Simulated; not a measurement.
Phonon calculation of CH7BOSi

System: CH7BOSi.
Method: RKS PBE0-D4/def2-TZVP.

The geometry comes from this level: PBE0-D4/def2-TZVP. Figures and captions count atoms from 1; the log counts them from 0 in places.

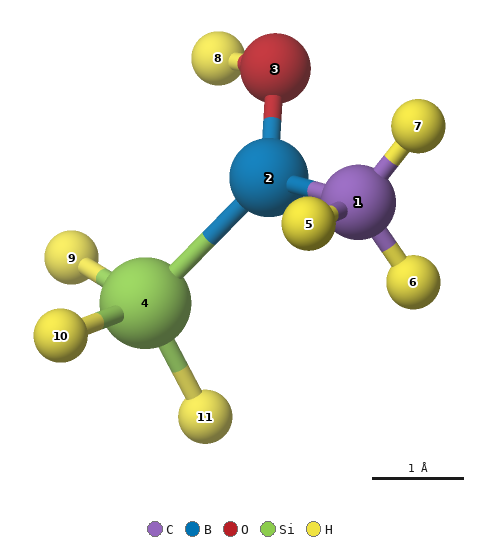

Figure 1. The input geometry (ball-and-stick view, seen at a tilt; atoms are numbered from 1 in the order of the input). Bond lengths as drawn: B–C 1.56 Å, B–O 1.36 Å, B–Si 2.04 Å, C–H 1.09 to 1.10 Å, H–O 0.96 Å and H–Si 1.49 Å.

**Results in brief**

```csv
quantity,value
outcome,converged
total energy,−11747.2509 eV
mean-field energy,−11747.0925 eV
dispersion energy,−0.1584 eV
largest force (length of the vector),0.004 eV/Å
dipole moment,0.51 D
hardware,"2 threads of Intel Xeon @ 2.50GHz, 15 GiB of memory available, shared host"
wall time,3.1 min (CPU time 5.9 min)
peak memory,0.4 GiB
```

**Input**
```yaml
crystal:
  periodic: [false, false, false]
  atoms:
    - {symbol: C, position_ang: [-1.269650, 1.015569, 0.267924]}
    - {symbol: B, position_ang: [-0.263086, -0.166181, 0.454359]}
    - {symbol: O, position_ang: [-0.447803, -0.991239, 1.518119]}
    - {symbol: Si, position_ang: [1.286012, -0.483426, -0.841485]}
    - {symbol: H, position_ang: [-0.739503, 1.974683, 0.265081]}
    - {symbol: H, position_ang: [-1.760924, 0.951813, -0.709553]}
    - {symbol: H, position_ang: [-2.037767, 1.043039, 1.044476]}
    - {symbol: H, position_ang: [0.199811, -1.697740, 1.582393]}
    - {symbol: H, position_ang: [2.093437, -1.677381, -0.444656]}
    - {symbol: H, position_ang: [2.207998, 0.687303, -0.885100]}
    - {symbol: H, position_ang: [0.797077, -0.713540, -2.230859]}
basis:
  gaussian: {orbitals: def2-TZVP}
hamiltonian: {xc: pbe0, dispersion: d4}
phonons: {temperatures: {t_min: 298.15, t_max: 900, t_step: 200}}
```

Launched with:
```bash
dft run in.yaml --threads 2 --pin off --events-out ev --progress --plain --max-ram 4352MiB
```

**The program's output**
```
Functional definition: PBE0
  name "PBE0"
  cite "Adamo & Barone, J. Chem. Phys. 110, 6158 (1999) doi:10.1063/1.478522"
  cite "Perdew, Burke & Ernzerhof, Phys. Rev. Lett. 77, 3865 (1996) doi:10.1103/PhysRevLett.77.3865"
  parent pbe
  parameter a = 0.25
  parameter kappa = 0.804
  parameter beta = 0.06672455060314922
  exchange = (1 - a)*pbe_x(kappa = kappa, mu = beta*pi^2/3) + a*exact_x
  correlation = pbe_c(beta = beta)
1076 factors; their error is unknown
mean field evaluation 1: about -11739.1479 eV, gradient 6.4e1 eV
mean field evaluation 2: about -11732.6240 eV, gradient 8.5e1 eV
mean field evaluation 4: about -11747.0258 eV, gradient 4.0e0 eV
mean field evaluation 8: about -11747.0608 eV, gradient 2.8e-2 eV
mean field evaluation 16: about -11747.0925 eV, gradient 1.6e-5 eV
mean field -11747.09246637 eV, -431.6976856738 hartree, gradient 1.6e-5 eV, S^2 0.000000; 0 other end points of the search recorded, 0 dependent functions left out
the calculation of the forces begins
reference -11747.09250051 eV, -431.6976869283 hartree; 20, 20 occupied and 152, 152 virtual orbitals, 1076 factors
these checks for a lower state are left out or cut short: stability, starts, cluster_reference, orbital_swaps, neighbouring_geometries, increment
1076 factors; their error is unknown
mean field -11747.09229757 eV, -431.6976794704 hartree, gradient 1.4e-6 eV, S^2 0.000000; 0 other end points of the search recorded, 0 dependent functions left out
[... from here on the field's lines of each further geometry are left out, up to the last ...]
the calculation of the forces begins
reference -11747.09244033 eV, -431.6976847169 hartree; 20, 20 occupied and 152, 152 virtual orbitals, 1076 factors
these checks for a lower state are left out or cut short: stability, starts, cluster_reference, orbital_swaps, neighbouring_geometries, increment
1076 factors; their error is unknown
mean field evaluation 448: about -11747.0924 eV, gradient 1.0e-5 eV
mean field -11747.09243034 eV, -431.6976843497 hartree, gradient 2.2e-6 eV, S^2 0.000000; 0 other end points of the search recorded, 0 dependent functions left out
the calculation of the forces begins
reference -11747.09246448 eV, -431.6976856042 hartree; 20, 20 occupied and 152, 152 virtual orbitals, 1076 factors
Total energy: -11747.25094328 eV, -431.7035095927 hartree
Atom 0 at    -1.269650     1.015569     0.267924 Å, force     0.000367     0.001677    -0.000213 eV/Å
Atom 1 at    -0.263086    -0.166181     0.454359 Å, force    -0.001592    -0.002302    -0.001303 eV/Å
Atom 2 at    -0.447803    -0.991239     1.518119 Å, force     0.003042     0.001324    -0.000974 eV/Å
Atom 3 at     1.286012    -0.483426    -0.841485 Å, force    -0.001734     0.001839     0.003299 eV/Å
Atom 4 at    -0.739503     1.974683     0.265081 Å, force    -0.001973    -0.002249    -0.000039 eV/Å
Atom 5 at    -1.760924     0.951813    -0.709553 Å, force     0.001001     0.000195     0.003091 eV/Å
Atom 6 at    -2.037767     1.043039     1.044476 Å, force     0.001218     0.000551    -0.002197 eV/Å
Atom 7 at     0.199811    -1.697740     1.582393 Å, force    -0.002043    -0.000706     0.000670 eV/Å
Atom 8 at     2.093437    -1.677381    -0.444656 Å, force     0.000895    -0.001313     0.000480 eV/Å
Atom 9 at     2.207998     0.687303    -0.885100 Å, force     0.001750     0.001616    -0.000612 eV/Å
Atom 10 at     0.797077    -0.713540    -2.230859 Å, force    -0.000932    -0.000631    -0.002201 eV/Å
Dipole moment:     0.032723    -0.084036     0.054420 e Å
Vibrations: 59.32 91.83 175.76 302.36 316.34 512.50 536.27 564.62 676.09 844.88 864.44 886.14 938.33 940.21 965.87 1182.83 1310.66 1356.99 1447.37 1456.33 2182.72 2205.64 2207.47 3033.08 3095.36 3127.68 3870.46 cm⁻¹, zero-point energy 2.179119 eV
```

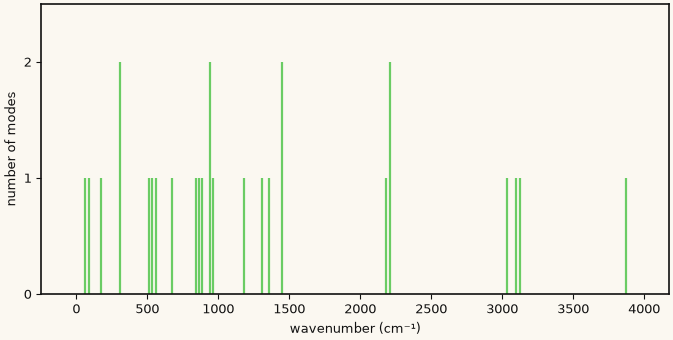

Figure 2. Harmonic vibrational wavenumbers from the force constants; neighbouring modes closer than 17 cm⁻¹ are counted in one stick. 27 modes from 59 to 3870 cm⁻¹, none imaginary.
